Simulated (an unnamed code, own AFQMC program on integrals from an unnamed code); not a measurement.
# GeO (singlet): quantum Monte Carlo beside coupled cluster at distance Ge1–O2 = 3.514 Å, cc-pVDZ, part 2 of 2

unnamed code, Gaussian basis, and an in-house AFQMC program on its integrals; all values are calculated; cc-pVDZ, frozen cores. Earlier steps stand in the parts before.

### Step 12. CCSD(T) on UHF

Contents of in.yaml:

```yaml
crystal:
  periodic: [false, false, false]
  atoms:
    - {symbol: Ge, position_ang: [0.000000, 0.000000, 0.000000]}
    - {symbol: O, position_ang: [0.000000, 0.000000, 3.514000]}
basis:
  gaussian: {orbitals: cc-pVDZ}
magnetization: {spin_polarized: true, initial_magnetization: 0}
correlation: {method: ccsd_t, electrons: outside_noble_gas, hamiltonian_folder: ham}
```

Started as:

```
> dft run in.yaml --threads 1 --pin off --events-out ev --progress --plain --max-ram 1382MiB
```

Output, shortened:

```text
Functional definition: HF
  name "HF"
  cite "Fock, Z. Phys. 61, 126 (1930) doi:10.1007/BF01340294"
  parent pbe
[...]
459 factors; integrals over basis functions are off by at most 3.9e-4 eV
[...]
mean field -58506.84698161 eV, -2150.0869692089 hartree, gradient 4.5e-6 eV, S^2 2.012581; 45 other end points of the search recorded, 0 dependent functions left out
determinant -58506.84698161 eV, -2150.0869692089 hartree, with singles and doubles -58511.59089808 eV, -2150.2613049236 hartree
determinant -58506.78610055 eV, -2150.0847318713 hartree, with singles and doubles -58511.55004920 eV, -2150.2598037551 hartree
determinant -58506.77032095 eV, -2150.0841519818 hartree, with singles and doubles -58511.53322027 eV, -2150.2591853032 hartree
determinant -58506.74575541 eV, -2150.0832492146 hartree, with singles and doubles -58511.47977535 eV, -2150.2572212385 hartree
[...]
determinant -58506.77032095 eV, -2150.0841519818 hartree, with singles and doubles -58511.53448171 eV, -2150.2592316604 hartree
determinant -58506.74575541 eV, -2150.0832492146 hartree, with singles and doubles -58511.47967766 eV, -2150.2572176485 hartree
determinant -58506.68118101 eV, -2150.0808761493 hartree, with singles and doubles -58511.42390243 eV, -2150.2551679468 hartree
determinant -58496.47080294 eV, -2149.7056516759 hartree, with singles and doubles -58507.77955762 eV, -2150.1212407450 hartree
15 core orbitals not correlated: weight in the atoms' cores, before any rotation towards them, 1.000 or more for the frozen orbitals, at most 0.000 for the correlated occupied ones
reference -58506.84698161 eV, -2150.0869692089 hartree; 5, 5 occupied and 21, 21 virtual orbitals, 459 factors
second order -3.89254973 eV of doubles, -0.00000000 eV of singles
cycle   1  -4.74503771 eV  change   -2.6e-6 eV  update   5.7e-6
perturbative correction -0.04488006 eV, -0.0016493119 hartree
Total energy: -58511.63689938 eV, -2150.2629954401 hartree
```

Wall time 7.5 s (1 thread of AMD EPYC 9R45 (Zen 5), shared host).

From the report: ⟨S²⟩ of the determinant 2.013 (pure singlet: 0.00); correlation -4.7899 eV; T1 0.009; largest double amplitude 0.10. The determinant is far from a pure spin state, so its energy mixes those of several spin states (harmless only where they are near-degenerate, as at dissociation).

This run also writes the integrals to the folder ham.

### Step 13. CCSDT(Q) on UHF

Edit in.yaml of step 12 so:

```diff
@@ -8,2 +8,2 @@
 magnetization: {spin_polarized: true, initial_magnetization: 0}
-correlation: {method: ccsd_t, electrons: outside_noble_gas, hamiltonian_folder: ham}
+correlation: {method: ccsdt_q, electrons: outside_noble_gas}
```

The command is unchanged.

Output, shortened:

```text
Functional definition: HF
  name "HF"
  cite "Fock, Z. Phys. 61, 126 (1930) doi:10.1007/BF01340294"
  parent pbe
[...]
702 factors; integrals over basis functions are off by at most 1.5e-7 eV
[...]
mean field -58506.84699368 eV, -2150.0869696527 hartree, gradient 1.1e-6 eV, S^2 2.012581; 41 other end points of the search recorded, 0 dependent functions left out
determinant -58506.84699368 eV, -2150.0869696527 hartree, with singles and doubles -58511.59091502 eV, -2150.2613055462 hartree
determinant -58506.78611635 eV, -2150.0847324518 hartree, with singles and doubles -58511.55006815 eV, -2150.2598044514 hartree
determinant -58506.77033746 eV, -2150.0841525882 hartree, with singles and doubles -58511.53324007 eV, -2150.2591860310 hartree
determinant -58506.74578907 eV, -2150.0832504516 hartree, with singles and doubles -58511.47981278 eV, -2150.2572226143 hartree
[...]
determinant -58506.74578907 eV, -2150.0832504516 hartree, with singles and doubles -58511.47971493 eV, -2150.2572190182 hartree
determinant -58506.68119394 eV, -2150.0808766244 hartree, with singles and doubles -58511.42391961 eV, -2150.2551685781 hartree
determinant -58496.47085183 eV, -2149.7056534726 hartree, with singles and doubles -58507.77958811 eV, -2150.1212418656 hartree
15 core orbitals not correlated: weight in the atoms' cores, before any rotation towards them, 1.000 or more for the frozen orbitals, at most 0.000 for the correlated occupied ones
reference -58506.84699368 eV, -2150.0869696527 hartree; 5, 5 occupied and 21, 21 virtual orbitals, 702 factors
second order -3.89255775 eV of doubles, -0.00000000 eV of singles
cycle   1  -4.52483229 eV  change   -6.3e-1 eV  update   5.8e-2
[...]
cycle  87  -4.83259940 eV  change    4.5e-7 eV  update   2.5e-7
perturbative correction -0.02454715 eV, -0.0009020911 hartree
Total energy: -58511.70414024 eV, -2150.2654664961 hartree
```

It took 17 s on 1 thread of AMD EPYC 9R45 (Zen 5), shared host.

From the report: ⟨S²⟩ of the determinant 2.013 (pure singlet: 0.00); correlation -4.8571 eV; T1 0.031; largest double amplitude 0.29. The determinant is far from a pure spin state, so its energy mixes those of several spin states (harmless only where they are near-degenerate, as at dissociation).

### Step 14. Phaseless AFQMC, CISD trial on UHF

It reads the integrals that the CCSD(T) run on this determinant wrote.

Started as:

```
> afqmc ham --method phaseless --trial cisd --walkers 70 --populations 1 --least-time 40 --time-step 0.005 --steps-per-block 50 --equilibration-blocks 40 --max-blocks 300 --target-error 0.00076 --factor-cut 1e-05 --start spin_pure --seed 4891 --release-times 0.24,0.51,0.99,1.62,2.4 --release-step 0.03 --release-every 4 --taylor-order 6
```

Output:

```text
orbitals 26  electrons 5 5  factors 150 of 459
reference energy -2150.08696921 Eh
CCSD correlation -0.17437682 Eh in 20 cycles, weight of the determinant in the CISD state 0.9196
energy of the start -2150.255121 Eh
 block  time / (1/Eh)  mean weight  energy / Eh
     1     0.250  0.9988  -2150.256931
     2     0.500  0.9980  -2150.259089
     3     0.750  1.0004  -2150.263074
     4     1.000  1.0006  -2150.260123
     5     1.250  1.0009  -2150.263585
     6     1.500  1.0003  -2150.262991
     7     1.750  0.9998  -2150.261734
     8     2.000  0.9981  -2150.263226
     9     2.250  0.9989  -2150.262733
    10     2.500  1.0002  -2150.265769
    11     2.750  1.0005  -2150.265208
    16     4.000  0.9994  -2150.263013
    21     5.250  0.9987  -2150.262927
    26     6.500  1.0005  -2150.266588
    31     7.750  1.0012  -2150.262077
    36     9.000  1.0011  -2150.262770
    41    10.250  1.0023  -2150.267819
    46    11.500  0.9995  -2150.261350
    51    12.750  1.0012  -2150.262918
    56    14.000  0.9980  -2150.264183
    61    15.250  1.0008  -2150.262974
    66    16.500  1.0006  -2150.258455
    71    17.750  0.9998  -2150.278246
    76    19.000  0.9994  -2150.264260
    81    20.250  1.0025  -2150.263223
    86    21.500  1.0016  -2150.261363
    91    22.750  1.0007  -2150.266124
    96    24.000  1.0000  -2150.258285
   101    25.250  1.0001  -2150.268140
   106    26.500  0.9999  -2150.248098
   111    27.750  0.9965  -2150.273753
   116    29.000  1.0014  -2150.261104
   121    30.250  0.9919  -2150.265532
   126    31.500  0.9986  -2150.260447
   131    32.750  1.0004  -2150.264811
   136    34.000  1.0046  -2150.267589
   141    35.250  1.0026  -2150.254546
   146    36.500  0.9992  -2150.261908
   151    37.750  0.9981  -2150.261068
   156    39.000  1.0046  -2150.268251
   161    40.250  1.0041  -2150.270562
   166    41.500  1.0026  -2150.264314
   171    42.750  1.0012  -2150.256191
   176    44.000  1.0033  -2150.262331
   181    45.250  1.0003  -2150.262151
   186    46.500  1.0029  -2150.262298
   191    47.750  1.0000  -2150.257796
   196    49.000  0.9997  -2150.263406
blocks merged  error / Eh  count
     1  0.000414  160
     2  0.000496  80
     4  0.000612  40
     8  0.000501  20
    16  0.000618  10
released: time / (1/Eh)  energy / Eh  error  mean overlap
  0.24  -2150.265747  0.000738  1.0113
  0.51  -2150.265257  0.000919  1.0105
  0.99  -2150.266028  0.001051  1.0058
  1.62  -2150.266630  0.001685  0.9765
  2.40  -2150.268468  0.003338  0.9808
energy -2150.263388 +/- 0.000612 Eh
```

Energy -58511.6476 ± 0.0166 eV. Caveats: constraint bias not in the error.

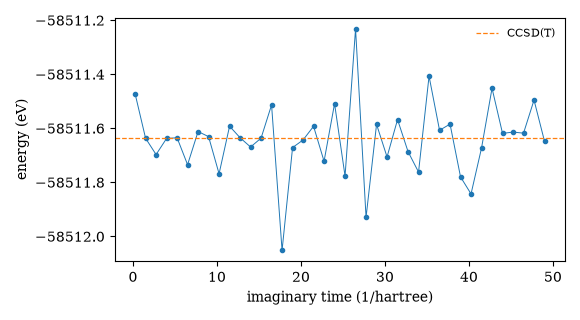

Block energies along the walk.

### Step 15. Phaseless AFQMC, single-determinant trial on UHF

It reads the integrals that the CCSD(T) run on this determinant wrote.

Started as:

```
> afqmc ham --method phaseless --trial hf --walkers 140 --populations 1 --least-time 40 --time-step 0.005 --steps-per-block 20 --equilibration-blocks 160 --max-blocks 600 --target-error 0.00228 --factor-cut 1e-05 --start spin_pure --seed 1503 --taylor-order 6
```

Output:

```text
orbitals 26  electrons 5 5  factors 150 of 459
reference energy -2150.08696921 Eh
CCSD correlation -0.17437682 Eh in 20 cycles, weight of the determinant in the CISD state 0.9196
energy of the start -2150.087454 Eh
 block  time / (1/Eh)  mean weight  energy / Eh
     1     0.100  1.0013  -2150.134804
     2     0.200  1.0028  -2150.162774
     3     0.300  1.0031  -2150.200301
     4     0.400  1.0034  -2150.223995
     5     0.500  1.0010  -2150.229391
     6     0.600  1.0004  -2150.229282
     7     0.700  0.9996  -2150.224672
     8     0.800  1.0002  -2150.227293
     9     0.900  1.0008  -2150.232458
    10     1.000  0.9997  -2150.231545
    15     1.500  0.9994  -2150.253082
    29     2.900  0.9994  -2150.273277
    43     4.300  1.0007  -2150.273727
    57     5.700  1.0003  -2150.278420
    71     7.100  1.0001  -2150.223465
    85     8.500  1.0009  -2150.270032
    99     9.900  0.9989  -2150.250383
   113    11.300  1.0013  -2150.266747
   127    12.700  1.0011  -2150.263826
   141    14.100  0.9987  -2150.255394
   155    15.500  1.0003  -2150.283703
   169    16.900  1.0010  -2150.280005
   183    18.300  1.0028  -2150.243617
   197    19.700  1.0026  -2150.255491
   211    21.100  1.0017  -2150.265272
   225    22.500  1.0001  -2150.246652
   239    23.900  0.9982  -2150.268788
   253    25.300  0.9982  -2150.254415
   267    26.700  0.9993  -2150.256514
   281    28.100  0.9968  -2150.268298
   295    29.500  1.0031  -2150.258864
   309    30.900  0.9987  -2150.264521
   323    32.300  0.9994  -2150.250579
   337    33.700  0.9991  -2150.249323
   351    35.100  0.9997  -2150.255727
   365    36.500  1.0011  -2150.247362
   379    37.900  1.0005  -2150.266866
   393    39.300  1.0012  -2150.274703
   407    40.700  1.0002  -2150.223833
   421    42.100  1.0007  -2150.284632
   435    43.500  1.0017  -2150.262008
   449    44.900  1.0015  -2150.253625
   463    46.300  0.9983  -2150.272036
   477    47.700  1.0032  -2150.254445
   491    49.100  1.0003  -2150.244928
   505    50.500  1.0024  -2150.258346
   519    51.900  0.9953  -2150.252473
   533    53.300  0.9991  -2150.281204
   547    54.700  0.9998  -2150.250298
blocks merged  error / Eh  count
     1  0.000638  400
     2  0.000821  200
     4  0.001016  100
     8  0.001194  50
    16  0.001241  25
    32  0.001228  12
energy -2150.262583 +/- 0.001241 Eh
```

Energy -58511.6257 ± 0.0338 eV. Caveats: constraint bias not in the error.

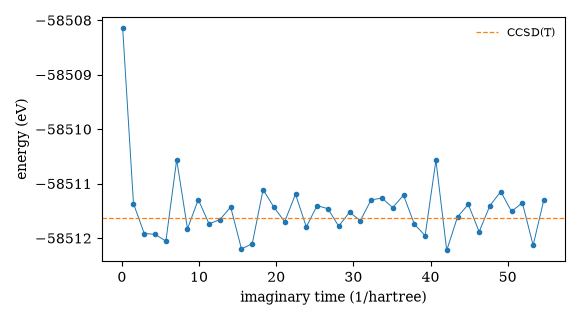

Block energies along the walk.

### Step 16. AFQMC on the ladder

On the UHF determinant, counted from CCSDT(Q) (a yardstick, not exact):

```
                                                             level  energy (eV)  from CCSDT(Q) (kcal/mol)  statistical error (kcal/mol)
                                                                HF  -58506.8470                   +112.01                                    
                                                               MP2  -58510.7395                    +22.24                                    
                                                              CCSD  -58511.5920                     +2.59                                    
                                                           CCSD(T)  -58511.6369                     +1.55                                    
                                                          CCSDT(Q)  -58511.7041                      0.00                                    
               Phaseless AFQMC, CISD trial, step 0.005, 70 walkers  -58511.6476                     +1.30                          0.38
Phaseless AFQMC, single-determinant trial, step 0.005, 140 walkers  -58511.6257                     +1.81                          0.78
```

The functionals' totals stand on their own zeros and serve differences with other points: PBE -58547.503 eV; r2SCAN -58556.728 eV; PBE0 -58548.857 eV; B3LYP -58559.441 eV; wB97M-V -58554.456 eV; B2PLYP -58545.196 eV.

### Step 17. Summary of results

This closing draws on all 2 parts.

| quantity | value |
| --- | --- |
| CCSD(T) on UHF from CCSDT(Q) | +1.55 kcal/mol |
| Phaseless AFQMC, CISD trial on UHF from CCSDT(Q) | +1.30 ± 0.38 kcal/mol |
| Phaseless AFQMC, single-determinant trial on UHF from CCSDT(Q) | +1.81 ± 0.78 kcal/mol |

**Reading.** On UHF the phaseless walk with the CISD trial lies +1.30 kcal/mol from CCSDT(Q), 3 times its error bar. Error bars are statistical and leave out the constraint, the time step and what remains of the start.
